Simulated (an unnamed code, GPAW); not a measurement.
**Optical response of a layer of ScF (model structure)**

Wanted: the polarisability per area and the absorbance of a ScF (model structure) sheet. The cell was made here by substitution or stacking, whether or not such a phase is known. The cell is first relaxed with the unnamed code.

Program: GPAW 26.7.0. Level of theory: DFT, PBE, plane-wave PAW (GPAW data sets), scalar-relativistic, RPA, optical limit. Results are calculated unless marked as measured.

## Step 1: The structure

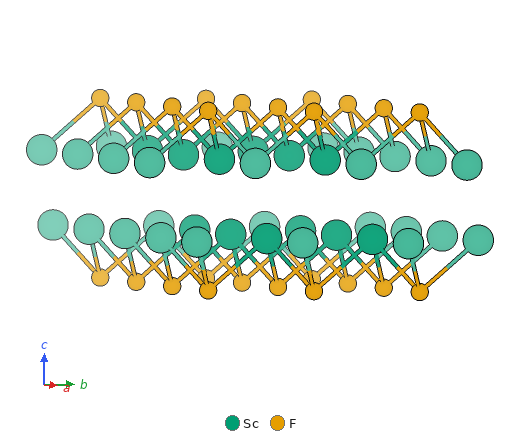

Start, viewed from the side, with the c axis up; scandium teal, fluorine orange. 3×2×1 cells are drawn. Some periodic images of atoms are drawn too.

The cell holds 4 atoms: 2 Sc and 2 F. Cell: a = 2.956 Å, b = 2.956 Å, c = 33.675 Å, α = 90.0°, β = 90.0°, γ = 60.0°. All Cl replaced by F in a single layer of ScCl. Vacuum lies along c. The height across the vacuum is the one that the program set for its solve, not the one typed.

## Step 2: Relaxation

The structure was built or cut out here, so it is relaxed before any spectrum is computed.

This step: DFT, PBE, plane-wave PAW, default files, scalar-relativistic, relaxation (unnamed code).

input.yaml reads:

```yaml
crystal:
  lattice:
    - [2.9558805145, -2.9e-09, 0.0]
    - [1.4779402597, 2.5598676147, 0.0]
    - [0.0, 0.0, 21.801412]
  atoms:
    - { symbol: Sc, position: [0.6666666667, 0.6666666667, 0.45095699] }
    - { symbol: Sc, position: [0.3333333333, 0.3333333333, 0.54904301] }
    - { symbol: F, position: [0.0, 0.0, 0.38675966] }
    - { symbol: F, position: [0.0, 0.0, 0.61324034] }
  periodic: [true, true, false]
kpoints:
  mp_grid: { grid: [9, 9, 1] }
scf:
  occupations: { method: fermi_dirac, width: 0.05 }
hamiltonian:
  xc: pbe
output:
  forces: true
  stress: true
relax:
  f_tol: 0.02
  max_steps: 50
  cell: {}
```

Command:

```sh
> dft run input.yaml --threads 1 --pin off --max-ram 4096MiB --backend cpu --events-out ev --progress --plain --runs-dir out
```

Numbers of over 12 decimals in the logs are rounded to 6 here.

The log of the run:

```text
Warning: crystal.periodic: the lattice vector that does not repeat stood 0.000° off the slab's normal, 21.801 Å along it as the deck builds it. The run solves the slab on a vector along the normal, 33.675 Å long, with every atom where it was (on the deck's vector they left 16.86 Å outside them, and the widest stretch free of ions among them is 2.14 Å). A fractional position that the run reports is one of the run's ce [...]
crystal.periodic: the lattice vector that does not repeat stood 0.000° off the slab's normal, 21.801 Å along it as the deck builds it. The run solves the slab on a vector along the normal, 33.675 Å long, with every atom where it was (on the deck's vector they left 16.86 Å outside them, and the widest stretch free of ions among them is 2.14 Å). A fractional position that the run reports is one of the run's cell, which [...]
Engine: dft, aarch64-unknown-linux-gnu
Pseudopotentials: kind: paw
Pseudopotential: Sc, paw, valence charge 11, recommended cutoff 420 eV (normal), Sc.paw
Pseudopotential: F, paw, valence charge 7, recommended cutoff 420 eV (normal), F.paw
Functional definition: PBE
  parameter kappa = 0.804
  parameter beta = 0.066725
  exchange = pbe_x(kappa = kappa, mu = beta*pi^2/3)
  correlation = pbe_c(beta = beta)
Crystal: 4 atoms, lattice volume = 254.809 Å³
Basis set: ecut = 420 eV, 4901 PW (Γ), exchange–correlation on 40×40×480 points (8 copies of the dense FFT grid, shifted against one another)
Bands: 22, of which v1, the nominal top of the filled ones, is band 18 counted from 1 (17 counted from 0)
Symmetry: 12 space group operations
Space group: P-3m1 (ITA 164), of the structure as read, at distance tolerance 6.3e-5 Å
k-points: 12 of 81
Non-local potential: Sc, projectors of the file, l = 0: 3, l = 1: 2, l = 2: 3, l = 3: 1
Non-local potential: F, projectors of the file, l = 0: 2, l = 1: 2, l = 2: 1
PAW form: soft (Blöchl's): semilocal exchange-correlation on the pseudo side does not see the compensation charge
PAW one-centre angular grid: Sc, 590 points (default); XC on 64 Gauss nodes
PAW one-centre angular grid: F, 110 points (default); XC on 64 Gauss nodes
Initial density: superposition of atomic densities (neutral atoms: chi_scale 0, normalization atom), corrected by the library's trained network
Initial wavefunctions: pseudopotential atomic-orbital guess
Functional: x = pbe(κ = 0.804, μ = 0.219515), c = pbe(β = 0.066725)
SCF iter   1: F=—  HF=-5891.051942 eV  |F-HF|=—  |Δ(HF+E_count)|=         —  Δρ=5.01e-3  dr2=8.48e-2  ethr=1.77e-3  ⟨swp⟩=9.7  Hψ=1738  notcnv=0
preconditioner: auto → LDOS  [metal: Δε(μ)=0.027 eV  Ē_g=6.529 eV  σ=0.050 eV  W_gap=0.13  n_scr=20 (ndim 8)  ℏωp=9.3 eV  f_vac=0.775  D(μ)=6.25/eV (n_scr^D=22)  β→1.0]
SCF iter   2: F=—  HF=-5891.026552 eV  |F-HF|=—  |Δ(HF+E_count)|=   2.54e-2  Δρ=2.40e-3  dr2=1.09e-2  ethr=2.36e-4  ⟨swp⟩=3.8  Hψ=739  notcnv=0
SCF iter   3: F=—  HF=-5891.027619 eV  |F-HF|=—  |Δ(HF+E_count)|=   1.07e-3  Δρ=1.31e-3  dr2=4.58e-3  ethr=3.03e-5  ⟨swp⟩=3.1  Hψ=623  notcnv=0
SCF iter   4: F=—  HF=-5891.026365 eV  |F-HF|=—  |Δ(HF+E_count)|=   1.25e-3  Δρ=3.53e-4  dr2=3.22e-4  ethr=1.27e-5  ⟨swp⟩=2.9  Hψ=565  notcnv=0
SCF iter   5: F=—  HF=-5891.026383 eV  |F-HF|=—  |Δ(HF+E_count)|=   1.86e-5  Δρ=1.34e-4  dr2=4.81e-5  ethr=8.96e-7  ⟨swp⟩=4.1  Hψ=659  notcnv=0
SCF iter   6: F=—  HF=-5891.026428 eV  |F-HF|=—  |Δ(HF+E_count)|=   4.43e-5  Δρ=4.40e-5  dr2=5.82e-6  ethr=1.34e-7  ⟨swp⟩=3.3  Hψ=540  notcnv=0
SCF iter   7: F=—  HF=-5891.026435 eV  |F-HF|=—  |Δ(HF+E_count)|=   7.40e-6  Δρ=1.94e-5  dr2=4.82e-7  ethr=1.62e-8  ⟨swp⟩=2.8  Hψ=501  notcnv=0
SCF iter   8: F=-5891.026438 eV  HF=-5891.026437 eV  |F-HF|=1.61e-6  |Δ(HF+E_count)|=   1.85e-6  Δρ=8.95e-6  dr2=9.49e-8  ethr=2.78e-10  ⟨swp⟩=8.1  Hψ=1427  notcnv=0
SCF 1 converged in 8 iterations: F = -5891.026438 eV  dr2 = 9.49e-8
  greatest PAW one-centre occupation: 0.998 electrons in one spin orbital (limit 2), on the Sc atom at site 1 (counted from 0), in its partial waves of l = 0
relax step   1: F+E_penalty+E_count = -5891.02643844 eV  Δ(F+E_penalty+E_count) = +0.000e0 eV  max|allowed force component| = 4.256e0 eV/Å  Δτ_max = 0.0000 Å  P = +14.650 N/m  Ω = 254.809 Å³  fix = [c, alpha, beta]  reactions: c +0.000 N/m  (8 SCF iters, dr2 threshold 1.00e-7 eV, accepted)
Crystal: 4 atoms, lattice volume = 267.318 Å³
Basis set: ecut = 420 eV, 5129 PW (Γ), exchange–correlation on 40×40×480 points (8 copies of the dense FFT grid, shifted against one another)
Initial density: handed on by an earlier stage of this run
Initial wavefunctions: those handed on with the density
iter 1 solved again at ethr=2.47e-4 eV; its pass at ethr=3.10e-3 eV (dr2=8.91e-2 eV) is discarded
SCF iter   1: F=—  HF=-5892.131490 eV  |F-HF|=—  |Δ(HF+E_count)|=         —  Δρ=6.20e-3  dr2=8.81e-2  ethr=2.47e-4  ⟨swp⟩=2.4  Hψ=2622  notcnv=0
preconditioner: auto → LDOS  [metal: Δε(μ)=0.011 eV  Ē_g=7.127 eV  σ=0.050 eV  W_gap=0.05  n_scr=20 (ndim 8)  ℏωp=9.1 eV  f_vac=0.767  D(μ)=10.39/eV (n_scr^D=106)  β→1.0]
SCF iter   2: F=—  HF=-5892.109650 eV  |F-HF|=—  |Δ(HF+E_count)|=   2.18e-2  Δρ=3.31e-3  dr2=2.03e-2  ethr=2.45e-4  ⟨swp⟩=3.5  Hψ=562  notcnv=0
SCF iter   3: F=—  HF=-5892.115493 eV  |F-HF|=—  |Δ(HF+E_count)|=   5.84e-3  Δρ=1.62e-3  dr2=5.92e-3  ethr=5.63e-5  ⟨swp⟩=2.8  Hψ=490  notcnv=0
SCF iter   4: F=—  HF=-5892.118760 eV  |F-HF|=—  |Δ(HF+E_count)|=   3.27e-3  Δρ=1.26e-3  dr2=2.42e-3  ethr=1.64e-5  ⟨swp⟩=2.8  Hψ=439  notcnv=0
SCF iter   5: F=—  HF=-5892.121025 eV  |F-HF|=—  |Δ(HF+E_count)|=   2.26e-3  Δρ=7.29e-4  dr2=5.68e-4  ethr=6.71e-6  ⟨swp⟩=2.7  Hψ=407  notcnv=0
SCF iter   6: F=—  HF=-5892.121967 eV  |F-HF|=—  |Δ(HF+E_count)|=   9.42e-4  Δρ=4.52e-4  dr2=2.67e-4  ethr=1.58e-6  ⟨swp⟩=2.8  Hψ=494  notcnv=0
SCF iter   7: F=—  HF=-5892.122350 eV  |F-HF|=—  |Δ(HF+E_count)|=   3.83e-4  Δρ=2.31e-4  dr2=7.42e-5  ethr=7.41e-7  ⟨swp⟩=3.0  Hψ=507  notcnv=0
SCF iter   8: F=—  HF=-5892.122422 eV  |F-HF|=—  |Δ(HF+E_count)|=   7.21e-5  Δρ=8.58e-5  dr2=1.13e-5  ethr=2.06e-7  ⟨swp⟩=2.8  Hψ=516  notcnv=0
SCF iter   9: F=—  HF=-5892.122451 eV  |F-HF|=—  |Δ(HF+E_count)|=   2.87e-5  Δρ=3.45e-5  dr2=8.97e-7  ethr=3.13e-8  ⟨swp⟩=3.5  Hψ=552  notcnv=0
SCF iter  10: F=-5892.122465 eV  HF=-5892.122459 eV  |F-HF|=5.25e-6  |Δ(HF+E_count)|=   8.59e-6  Δρ=1.81e-5  dr2=2.49e-7  ethr=1.11e-9  ⟨swp⟩=6.3  Hψ=1162  notcnv=0
SCF 2 converged in 10 iterations: F = -5892.122465 eV  dr2 = 2.49e-7
[...]
[... from here on, the SCF cycles and remarks between the steps are left out ...]
relax step   4: F+E_penalty+E_count = -5892.50107558 eV  Δ(F+E_penalty+E_count) = -1.041e-1 eV  max|allowed force component| = 1.453e-1 eV/Å  Δτ_max = 0.0624 Å  P = +0.354 N/m  Ω = 306.243 Å³  energy of the carried Pulay correction = -2.872e-2 eV  fix = [c, alpha, beta]  reactions: c +0.000 N/m  (7 SCF iters, dr2 threshold 4.00e-7 eV, accepted)
relax step   5: F+E_penalty+E_count = -5892.50318075 eV  Δ(F+E_penalty+E_count) = -2.105e-3 eV  max|allowed force component| = 5.652e-2 eV/Å  Δτ_max = 0.0121 Å  P = +0.148 N/m  Ω = 305.954 Å³  energy of the carried Pulay correction = -2.858e-2 eV  fix = [c, alpha, beta]  reactions: c +0.000 N/m  (6 SCF iters, dr2 threshold 4.00e-7 eV, accepted)
relax step   6: F+E_penalty+E_count = -5892.50341573 eV  Δ(F+E_penalty+E_count) = -2.350e-4 eV  max|allowed force component| = 1.080e-2 eV/Å  Δτ_max = 0.0033 Å  P = -0.001 N/m  Ω = 306.005 Å³  energy of the carried Pulay correction = -2.860e-2 eV  fix = [c, alpha, beta]  reactions: c -0.000 N/m  (5 SCF iters, dr2 threshold 2.00e-7 eV, accepted)
relax step   7: F+E_penalty+E_count = -5892.61926364 eV  Δ(F+E_penalty+E_count) = -1.158e-1 eV  max|allowed force component| = 6.933e-3 eV/Å  Δτ_max = 0.0000 Å  P = +2.350 N/m  Ω = 306.005 Å³  fix = [c, alpha, beta]  reactions: c +0.000 N/m  stress off target by 2.35e0 N/m on what of the cell is left free  SCF on the basis re-selected at this cell (its energy is not comparable with the rows above)  (10 SCF iters)
relax step   8: F+E_penalty+E_count = -5892.63804943 eV  Δ(F+E_penalty+E_count) = -1.879e-2 eV  max|allowed force component| = 1.127e-2 eV/Å  Δτ_max = 0.0326 Å  P = +0.651 N/m  Ω = 314.801 Å³  energy of the carried Pulay correction = -4.998e-3 eV  fix = [c, alpha, beta]  reactions: c +0.000 N/m  (7 SCF iters, dr2 threshold 4.00e-7 eV, accepted)
relax step   9: F+E_penalty+E_count = -5892.63746146 eV  Δ(F+E_penalty+E_count) = +5.880e-4 eV  max|allowed force component| = 6.740e-3 eV/Å  Δτ_max = 0.0083 Å  P = -0.067 N/m  Ω = 318.403 Å³  energy of the carried Pulay correction = -7.424e-3 eV  fix = [c, alpha, beta]  reactions: c -0.000 N/m  (5 SCF iters, dr2 threshold 4.00e-7 eV, accepted)
relax step  10: F+E_penalty+E_count = -5892.63772450 eV  Δ(F+E_penalty+E_count) = -2.630e-4 eV  max|allowed force component| = 9.783e-4 eV/Å  Δτ_max = 0.0006 Å  P = -0.002 N/m  Ω = 318.065 Å³  energy of the carried Pulay correction = -7.186e-3 eV  fix = [c, alpha, beta]  reactions: c -0.000 N/m  (4 SCF iters, dr2 threshold 5.06e-9 eV, accepted)
relax step  11: F+E_penalty+E_count = -5892.64549851 eV  Δ(F+E_penalty+E_count) = -7.774e-3 eV  max|allowed force component| = 5.946e-4 eV/Å  Δτ_max = 0.0000 Å  P = +0.074 N/m  Ω = 318.065 Å³  fix = [c, alpha, beta]  reactions: c +0.000 N/m  stress off target by 7.40e-2 N/m on what of the cell is left free  SCF on the basis re-selected at this cell (its energy is not comparable with the rows above)  (8 SCF iters)
relax step  12: F+E_penalty+E_count = -5892.64534783 eV  Δ(F+E_penalty+E_count) = +1.507e-4 eV  max|allowed force component| = 1.595e-4 eV/Å  Δτ_max = 0.0010 Å  P = +0.006 N/m  Ω = 318.429 Å³  energy of the carried Pulay correction = -1.770e-4 eV  fix = [c, alpha, beta]  reactions: c +0.000 N/m  (5 SCF iters, dr2 threshold 6.14e-9 eV, accepted)
iter 1 solved again at ethr=1.04e-6 eV; its pass at ethr=3.10e-3 eV (dr2=3.73e-4 eV) is discarded
SCF iter   1: F=—  HF=-5892.645524 eV  |F-HF|=—  |Δ(HF+E_count)|=         —  Δρ=6.63e-6  dr2=1.10e-8  ethr=1.04e-6  ⟨swp⟩=5.0  Hψ=2370  notcnv=0
eigensolver tolerance schedule: the retry pair's looser diagonalisation over-reported the residual by 33805.50 of it (diagonalisation noise at an unbounded share of the residual, at the tolerance the schedule requests for it); recorded, not acted on — ethr = c·dr2/N_el stays at c = 1.0e-1
preconditioner: auto → LDOS  [metal: Δε(μ)=0.018 eV  Ē_g=7.262 eV  σ=0.050 eV  W_gap=0.09  n_scr=20 (ndim 8)  ℏωp=8.3 eV  f_vac=0.779  D(μ)=6.98/eV (n_scr^D=20)  β→1.0]
SCF iter   2: F=—  HF=-5892.645548 eV  |F-HF|=—  |Δ(HF+E_count)|=   2.38e-5  Δρ=1.13e-6  dr2=3.31e-9  ethr=3.06e-11  ⟨swp⟩=5.8  Hψ=999  notcnv=0
SCF iter   3: F=—  HF=-5892.645547 eV  |F-HF|=—  |Δ(HF+E_count)|=   4.76e-8  Δρ=5.51e-7  dr2=8.08e-10  ethr=9.19e-12  ⟨swp⟩=2.6  Hψ=472  notcnv=0
SCF iter   4: F=—  HF=-5892.645548 eV  |F-HF|=—  |Δ(HF+E_count)|=   4.86e-8  Δρ=1.36e-7  dr2=1.97e-10  ethr=2.24e-12  ⟨swp⟩=3.1  Hψ=526  notcnv=0
SCF iter   5: F=—  HF=-5892.645548 eV  |F-HF|=—  |Δ(HF+E_count)|=   5.24e-9  Δρ=1.09e-7  dr2=6.66e-11  ethr=1.00e-12  ⟨swp⟩=2.1  Hψ=334  notcnv=0
SCF iter   6: F=-5892.645548 eV  HF=-5892.645548 eV  |F-HF|=2.55e-9  |Δ(HF+E_count)|=   2.27e-9  Δρ=4.06e-8  dr2=5.57e-12  ethr=1.00e-12  ⟨swp⟩=7.2  Hψ=1618  notcnv=0
SCF 13 converged in 6 iterations: F = -5892.645548 eV  dr2 = 5.57e-12
relax step  13: F+E_penalty+E_count = -5892.64554751 eV  Δ(F+E_penalty+E_count) = -1.997e-4 eV  max|allowed force component| = 1.432e-4 eV/Å  Δτ_max = 0.0000 Å  P = +0.008 N/m  Ω = 318.429 Å³  fix = [c, alpha, beta]  reactions: c +0.000 N/m  stress off target by 7.71e-3 N/m on what of the cell is left free  SCF on the basis re-selected at this cell (its energy is not comparable with the rows above)  (6 SCF iters)
basis re-selected at this cell: Δ(F+E_penalty+E_count) = -1.997e-4 eV, ΔP = +0.002 N/m vs the last step (what re-selecting the basis moved, of the pressure what is left beyond the Pulay correction that the steps carried, after the strain that the cell walked since its last selection, with what the two solves' SCF thresholds leave and, on support functions, any second-order correction that the steps lacked; it is no m [...]
SCF converged after 6 iterations
Free energy (F): -5892.645548 eV
Harris-Foulkes:  -5892.645548 eV  (|F-HF|=2.55e-9)
Internal energy: -5892.590774 eV  (E = F + TS)
E sigma→0 (E₀):  -5892.618161 eV
Entropy (-TS):   -0.054773 eV (-13.693 meV/atom)
Fermi energy:    -3.371984 eV
--- Per-component energies (eV) ---
  E_band       = -856.901418
  E_kinetic    = 935.913780
  E_local      = -81182.593684  (includes V_loc(G=0)·N_el)
  E_nonlocal   = 311.397711
  E_hartree    = 39952.767229
  E_xc         = -369.072603
  E_vxc        = -463.867660  (∫ρ·V_xc dr)
  E_paw        = -2311.469221  (= ΣΔE_a)
  E_vpaw       = -363.289813  (= ΣTr[D̂ρ^β])
  E_aug_tail   = 0.004099  (compensation charges beyond the density's cutoff)
  E_ewald      = 36770.461915
  E_smearing   = -0.054773  (= −TS)
  E_closure    = -0.000000  (closes the sum)
  Σ components = -5892.645548   (vs F -5892.645548, Δ=0.00e0)
--- Forces (eV/Å), atoms counted from 1 ---
  atom   1  Sc     0.00000000     0.00000000    -0.00014324
  atom   2  Sc    -0.00000000    -0.00000000     0.00014324
  atom   3  F      0.00000000     0.00000000    -0.00003294
  atom   4  F     -0.00000000    -0.00000000     0.00003294
  max |Σ_I F_I| component: 5.74e-19 eV/Å
--- 2D stress c σ (N/m, compression-positive) ---
        0.007714       0.000000       0.000000
        0.000000       0.007714       0.000000
        0.000000       0.000000       0.000000
  P = ½ c Tr σ = 0.0077 N/m
--- Relaxed structure (10 steps of the walk, 10 accepted, 3 SCFs on fresh bases) ---
  F+E_penalty+E_count = -5892.64554751 eV   max|allowed force component| = 1.432e-4 eV/Å   (the final SCF, on the basis selected at the relaxed cell)
  cell:  # Å, volume = 318.4293 Å³
    - [3.304350, -3.2022061016194875e-9, 0]
    - [1.652175, 2.861651, 0]
    - [0, 0, 33.675197]
  atoms:
    - { symbol: Sc, position: [0.666667, 0.666667, 0.285849] }
    - { symbol: Sc, position: [0.333333, 0.333333, 0.361554] }
    - { symbol: F, position: [2.571351119604147e-18, -2.5713511181654734e-18, 0.253439] }
    - { symbol: F, position: [-2.5713511196041496e-18, 2.571351118165474e-18, 0.393964] }
```

Wall time 69 s (1 thread of Arm Neoverse V1, shared host); peak memory 0.5 GiB.

With the open boundary the program solves in a cell lengthened to 33.7 Å along the normal; volumes below are of that cell.

The steps of the relaxation:

```csv
step,energy less that of the first step (eV),largest force component (eV/Å),volume (Å³)
1,0.0000,4.2557,254.81
2,-1.0960,0.2230,267.32
3,-1.3705,0.2612,285.30
4,-1.4746,0.1453,306.24
5,-1.4767,0.0565,305.95
6,-1.4770,0.0108,306.01
7*,-1.5928,0.0069,306.01
8,-1.6116,0.0113,314.80
9,-1.6110,0.0067,318.40
10,-1.6113,0.0010,318.07
11*,-1.6191,0.0006,318.07
12,-1.6189,0.0002,318.43
13*,-1.6191,0.0001,318.43
```

Relaxation steps marked * repeat the geometry before them on a plane-wave basis chosen anew for their cell, so energy and pressure can jump there.

The run keeps the 12 symmetry operations that it works with, so distortions that break them were not tested.

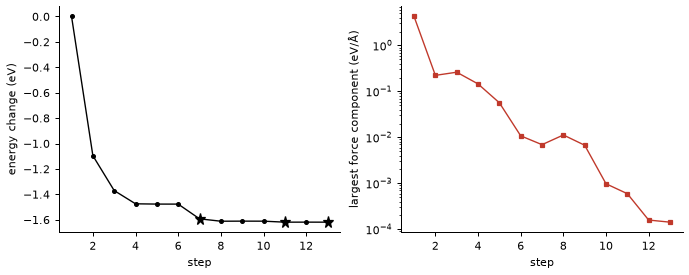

Energy and largest force along the relaxation. Stars mark steps on a basis chosen anew.

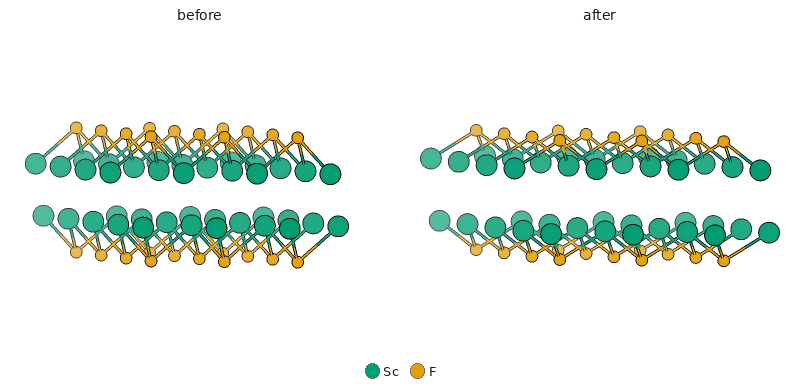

Before and after, at one scale.

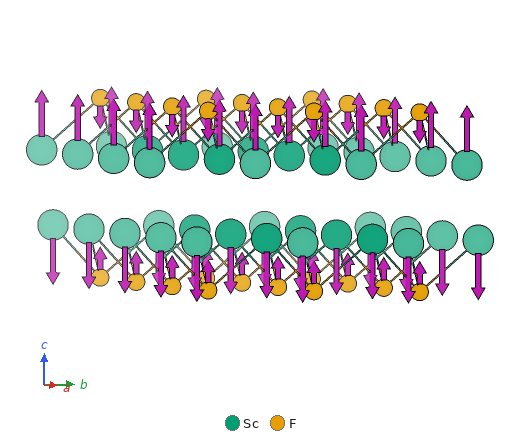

Displacements in the relaxation, exaggerated, measured against the changing cell; the longest in the cell stands for 0.21 Å. 3×2×1 cells are drawn. Some periodic images of atoms are drawn too.

```csv
cell as run,before,after,change
a (Å),2.956,3.304,+11.8 %
b (Å),2.956,3.304,+11.8 %
```

The atoms that moved most (Å, along periodic axes as changes of fractional coordinates times the final cell, across vacuum about the mean position):

```csv
atom,dx,dy,dz,length
Sc1,0.000,0.000,-0.205,0.205
Sc2,0.000,0.000,0.205,0.205
F3,0.000,0.000,0.103,0.103
F4,0.000,0.000,-0.103,0.103
```

Final coordinates:

```xyz
4
Lattice="3.3044 0.0000 0.0000 1.6522 2.8617 0.0000 0.0000 0.0000 33.6752" Properties=species:S:1:pos:R:3
Sc    3.3044    1.9078    9.6260
Sc    1.6522    0.9539   12.1754
F     0.0000    0.0000    8.5346
F     0.0000    0.0000   13.2668
```

The relaxation ends with a largest force component of 1.4e-4 eV/Å.

(Continued in part 2 of 2.)

[Machine, clock and banner lines and Python warnings are left out of the logs.]

[Logs are printed without paths, hosts, clocks, repeated set-up lines and the standing remarks that a program may print on its own settings, such as how far it seeks lower states.]

[Hosts, paths, dates, database ids (printed as entryN), source tags and the programs' standing remarks are cut or masked in the printed files.]
